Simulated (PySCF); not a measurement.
# Single-point calculation, with input and output: C4H5P (charge +1)

- system: C4H5P, charge +1, multiplicity 2
- method: M06-2X/6-31G*, UKS (PySCF 2.14.0)

The geometry is that of the parent species in another charge or spin state. The geometry comes from this level: GFN2-xTB.

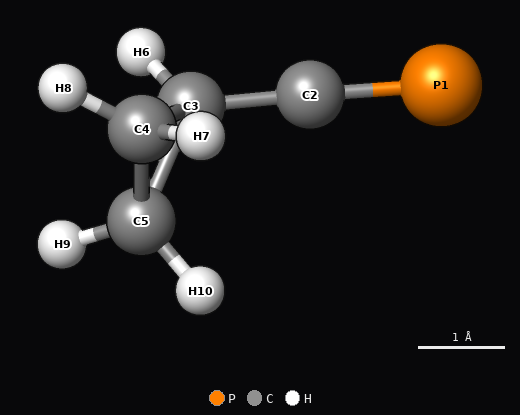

*The structure as given in the input (ball-and-stick view, seen at a tilt; atoms are numbered from 1 in the order of the input).*

Bond lengths as drawn: C–C 1.42 to 1.51 Å, C–H 1.08 to 1.09 Å and C–P 1.55 Å.

Key numbers:

- outcome: converged
- total energy: −496.260305 hartree
- basis functions: 84
- ⟨S²⟩: 0.756
- hardware: 1 thread of Arm Neoverse V1, 24 GiB of memory available, shared host
- wall time: 90 s
- peak memory: 0.49 GiB

Also noted for this run: dipole of an ion depends on the origin; the logged alpha LUMO, the gap or both are in doubt.

Input file (run.py):
```python
from pyscf import gto, dft

mol = gto.Mole()
mol.atom = '''
P      0.693310    -1.741840     2.522910
C      0.031560    -0.890750     1.403170
C     -0.536670    -0.102220     0.372040
C     -0.017360    -0.243380    -1.040760
C      0.291820     0.991470    -0.264180
H     -1.599350     0.091220     0.486400
H      0.780370    -0.951480    -1.208640
H     -0.734640    -0.189090    -1.845640
H     -0.209200     1.911720    -0.523750
H      1.300160     1.124360     0.098440
'''
mol.charge = 1
mol.verbose = 4
mol.spin = 1
mol.max_memory = 1860
mol.basis = '6-31g*'
mol.build()

mf = dft.UKS(mol)
mf.xc = 'm06-2x'
mf = mf.density_fit(auxbasis='cc-pvqz-jkfit')
mf.conv_tol = 1e-10
mf.grids.level = 4
mf.kernel()
if not mf.converged:
    mf = mf.newton().run(mf.mo_coeff, mf.mo_occ)

etot = mf.e_tot
print('E(%s) = %.9f' % ('M06-2X', etot))
```

Command:
```bash
OMP_NUM_THREADS=1 python run.py
```

Output:
```
PySCF version 2.14.0

[INPUT] num. atoms = 10
[INPUT] num. electrons = 43
[INPUT] charge = 1
[INPUT] spin (= nelec alpha-beta = 2S) = 1
[INPUT] symmetry False subgroup None
[INPUT] Mole.unit = angstrom
[INPUT] Symbol           X                Y                Z      unit          X                Y                Z       unit  Magmom
[INPUT]  1 P      0.693310000000  -1.741840000000   2.522910000000 AA    1.310166019422  -3.291600552812   4.767608936926 Bohr   0.0
[INPUT]  2 C      0.031560000000  -0.890750000000   1.403170000000 AA    0.059639756491  -1.683273545456   2.651607006206 Bohr   0.0
[INPUT]  3 C     -0.536670000000  -0.102220000000   0.372040000000 AA   -1.014159319270  -0.193167804453   0.703053707383 Bohr   0.0
[INPUT]  4 C     -0.017360000000  -0.243380000000  -1.040760000000 AA   -0.032805645522  -0.459921544197  -1.966751361402 Bohr   0.0
[INPUT]  5 C      0.291820000000   0.991470000000  -0.264180000000 AA    0.551459877671   1.873606760723  -0.499227847588 Bohr   0.0
[INPUT]  6 H     -1.599350000000   0.091220000000   0.486400000000 AA   -3.022333477323   0.172380817083   0.919162786988 Bohr   0.0
[INPUT]  7 H      0.780370000000  -0.951480000000  -1.208640000000 AA    1.474685575827  -1.798036613001  -2.283998583194 Bohr   0.0
[INPUT]  8 H     -0.734640000000  -0.189090000000  -1.845640000000 AA   -1.388268400150  -0.357328312894  -3.487754124542 Bohr   0.0
[INPUT]  9 H     -0.209200000000   1.911720000000  -0.523750000000 AA   -0.395330705259   3.612627226854  -0.989744057741 Bohr   0.0
[INPUT] 10 H      1.300160000000   1.124360000000   0.098440000000 AA    2.456946318115   2.124732465416   0.186024639702 Bohr   0.0

nuclear repulsion = 183.850665418084
number of shells = 42
number of NR pGTOs = 179
number of NR cGTOs = 84
basis = 6-31g*
ecp = {}

******** <class 'pyscf.df.df_jk.DFUKS'> ********
method = DFUKS
initial guess = minao
damping factor = 0
level_shift factor = 0
DIIS = <class 'pyscf.scf.diis.CDIIS'>
diis_start_cycle = 1
diis_space = 8
diis_damp = 0
SCF conv_tol = 1e-10
SCF conv_tol_grad = None
SCF max_cycles = 50
direct_scf = False
number electrons alpha = 22  beta = 21
XC library pyscf.dft.libxc version 7.0.0
    S. Lehtola, C. Steigemann, M. J.T. Oliveira, and M. A.L. Marques.,  SoftwareX 7, 1–5 (2018)
XC functionals = m06-2x
    Y. Zhao and D. G. Truhlar.,  Theor. Chem. Acc. 120, 215 (2008)
    Y. Zhao and D. G. Truhlar.,  Theor. Chem. Acc. 120, 215 (2008)
radial grids:
    Treutler-Ahlrichs [JCP 102, 346 (1995); DOI:10.1063/1.469408] (M4) radial grids

becke partition: Becke, JCP 88, 2547 (1988); DOI:10.1063/1.454033
pruning grids: <function nwchem_prune>
grids dens level: 4
symmetrized grids: False
atomic radii adjust function: <function treutler_atomic_radii_adjust>
small_rho_cutoff = 0
Set gradient conv threshold to 1e-05
tot grids = 222048
******** <class 'pyscf.df.df.DF'> ********
auxbasis = cc-pvqz-jkfit
init E= -497.494192251424
  alpha nocc = 22  HOMO = -0.277152985058463  LUMO = -0.0730526513347058
  beta  nocc = 21  HOMO = -0.29495381177408  LUMO = -0.277152985058463

WARN: HOMO -0.277152985058463 >= LUMO -0.277152985058463

cycle= 1 E= -496.232244873256  delta_E= 1.26  |g|= 0.183  |ddm|= 2.17
  alpha nocc = 22  HOMO = -0.571295364439705  LUMO = -0.25518678583061
  beta  nocc = 21  HOMO = -0.565435538629512  LUMO = -0.416218359293499
  HOMO = -0.56543553863  LUMO = -0.416218359293  gap/eV = 4.06041
cycle= 2 E= -496.244915308662  delta_E= -0.0127  |g|= 0.165  |ddm|= 0.458
  alpha nocc = 22  HOMO = -0.540360655462031  LUMO = -0.223497670380701
  beta  nocc = 21  HOMO = -0.536953193008033  LUMO = -0.381558021483758
  HOMO = -0.536953193008  LUMO = -0.381558021484  gap/eV = 4.22852
cycle= 3 E= -496.257473895185  delta_E= -0.0126  |g|= 0.0648  |ddm|= 0.202
  alpha nocc = 22  HOMO = -0.535780938796933  LUMO = -0.217992260036061
  beta  nocc = 21  HOMO = -0.532838714034224  LUMO = -0.373003782821839
  HOMO = -0.532838714034  LUMO = -0.373003782822  gap/eV = 4.34933
cycle= 4 E= -496.259992541651  delta_E= -0.00252  |g|= 0.019  |ddm|= 0.0887
  alpha nocc = 22  HOMO = -0.537573688305518  LUMO = -0.21891889362167
  beta  nocc = 21  HOMO = -0.53326369475506  LUMO = -0.372713283831181
  HOMO = -0.533263694755  LUMO = -0.372713283831  gap/eV = 4.36880
cycle= 5 E= -496.260253134743  delta_E= -0.000261  |g|= 0.00617  |ddm|= 0.026
  alpha nocc = 22  HOMO = -0.538451738373305  LUMO = -0.220259871080842
  beta  nocc = 21  HOMO = -0.534251829541943  LUMO = -0.373037010699525
  HOMO = -0.534251829542  LUMO = -0.3730370107  gap/eV = 4.38688
cycle= 6 E= -496.260285050858  delta_E= -3.19e-05  |g|= 0.00217  |ddm|= 0.00889
  alpha nocc = 22  HOMO = -0.538616410679153  LUMO = -0.220140697165162
  beta  nocc = 21  HOMO = -0.534272938566598  LUMO = -0.372513714602519
  HOMO = -0.534272938567  LUMO = -0.372513714603  gap/eV = 4.40169
cycle= 7 E= -496.260298708803  delta_E= -1.37e-05  |g|= 0.00162  |ddm|= 0.00647
  alpha nocc = 22  HOMO = -0.538627053808604  LUMO = -0.220324772204365
  beta  nocc = 21  HOMO = -0.534278624426493  LUMO = -0.372336643700449
  HOMO = -0.534278624426  LUMO = -0.3723366437  gap/eV = 4.40667
cycle= 8 E= -496.26030294268  delta_E= -4.23e-06  |g|= 0.000601  |ddm|= 0.00369
  alpha nocc = 22  HOMO = -0.538693307074376  LUMO = -0.220448367230685
  beta  nocc = 21  HOMO = -0.534375719855028  LUMO = -0.372308600818638
  HOMO = -0.534375719855  LUMO = -0.372308600819  gap/eV = 4.41007
cycle= 9 E= -496.260304337041  delta_E= -1.39e-06  |g|= 0.000195  |ddm|= 0.00279
  alpha nocc = 22  HOMO = -0.538687111552933  LUMO = -0.220478302214382
  beta  nocc = 21  HOMO = -0.534388119038944  LUMO = -0.372310366420328
  HOMO = -0.534388119039  LUMO = -0.37231036642  gap/eV = 4.41036
cycle= 10 E= -496.260304522986  delta_E= -1.86e-07  |g|= 9.31e-05  |ddm|= 0.000964
  alpha nocc = 22  HOMO = -0.53867531463566  LUMO = -0.220471742111063
  beta  nocc = 21  HOMO = -0.534385983485317  LUMO = -0.372307162954382
  HOMO = -0.534385983485  LUMO = -0.372307162954  gap/eV = 4.41039
cycle= 11 E= -496.26030456803  delta_E= -4.5e-08  |g|= 5.01e-05  |ddm|= 0.000465
  alpha nocc = 22  HOMO = -0.538682699802987  LUMO = -0.22047819005911
  beta  nocc = 21  HOMO = -0.534392860379705  LUMO = -0.37231306560182
  HOMO = -0.53439286038  LUMO = -0.372313065602  gap/eV = 4.41042
cycle= 12 E= -496.260304581294  delta_E= -1.33e-08  |g|= 3.45e-05  |ddm|= 0.000271
  alpha nocc = 22  HOMO = -0.538678626982845  LUMO = -0.220470539228716
  beta  nocc = 21  HOMO = -0.534386837389335  LUMO = -0.372310318922187
  HOMO = -0.534386837389  LUMO = -0.372310318922  gap/eV = 4.41033
cycle= 13 E= -496.260304584555  delta_E= -3.26e-09  |g|= 2.68e-05  |ddm|= 0.000139
  alpha nocc = 22  HOMO = -0.538680817580349  LUMO = -0.220472783371415
  beta  nocc = 21  HOMO = -0.534388760026076  LUMO = -0.372309459203078
  HOMO = -0.534388760026  LUMO = -0.372309459203  gap/eV = 4.41040
cycle= 14 E= -496.260304585502  delta_E= -9.47e-10  |g|= 1.19e-05  |ddm|= 6.95e-05
  alpha nocc = 22  HOMO = -0.538680904042455  LUMO = -0.220470543098341
  beta  nocc = 21  HOMO = -0.534387434469139  LUMO = -0.372309742880698
  HOMO = -0.534387434469  LUMO = -0.372309742881  gap/eV = 4.41036
cycle= 15 E= -496.260304585936  delta_E= -4.34e-10  |g|= 5.26e-06  |ddm|= 5.38e-05
  alpha nocc = 22  HOMO = -0.538681147816741  LUMO = -0.220471191911602
  beta  nocc = 21  HOMO = -0.534387819517468  LUMO = -0.372309568322903
  HOMO = -0.534387819517  LUMO = -0.372309568323  gap/eV = 4.41037
cycle= 16 E= -496.260304586039  delta_E= -1.03e-10  |g|= 3.24e-06  |ddm|= 1.84e-05
  alpha nocc = 22  HOMO = -0.538681109153279  LUMO = -0.220470764962472
  beta  nocc = 21  HOMO = -0.534387635540141  LUMO = -0.372309530306866
  HOMO = -0.53438763554  LUMO = -0.372309530307  gap/eV = 4.41037
cycle= 17 E= -496.260304586159  delta_E= -1.2e-10  |g|= 2.36e-06  |ddm|= 2.47e-05
  alpha nocc = 22  HOMO = -0.538681003721241  LUMO = -0.22047077613206
  beta  nocc = 21  HOMO = -0.534387571371316  LUMO = -0.372309500088629
  HOMO = -0.534387571371  LUMO = -0.372309500089  gap/eV = 4.41037
cycle= 18 E= -496.260304586214  delta_E= -5.47e-11  |g|= 1.93e-06  |ddm|= 1.41e-05
  alpha nocc = 22  HOMO = -0.538681031999767  LUMO = -0.220470724322292
  beta  nocc = 21  HOMO = -0.534387623716835  LUMO = -0.372309527171844
  HOMO = -0.534387623717  LUMO = -0.372309527172  gap/eV = 4.41037
```

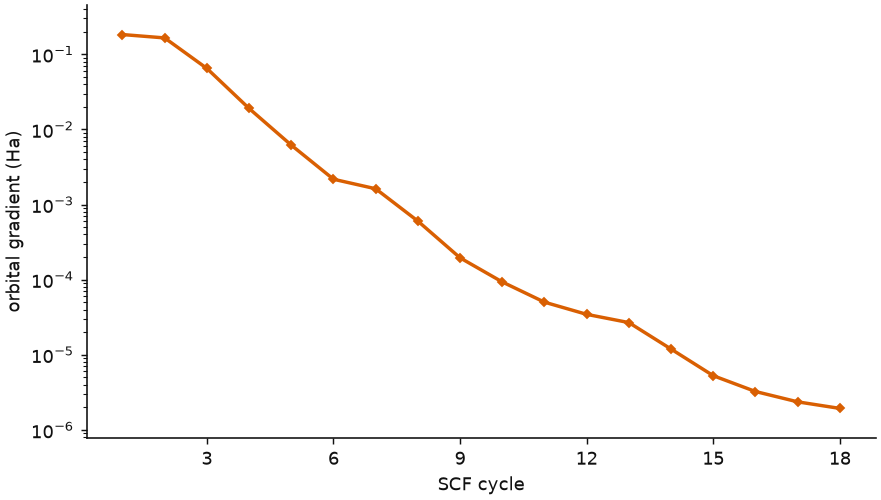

*Convergence of the self-consistent field: orbital gradient against the SCF cycle.*

The residual falls at every step.

```
Extra cycle  E= -496.260304586249  delta_E= -3.48e-11  |g|= 1.78e-06  |ddm|= 8.85e-06
converged SCF energy = -496.260304586249  <S^2> = 0.75591855  2S+1 = 2.0059098
E(M06-2X) = -496.260304586
```
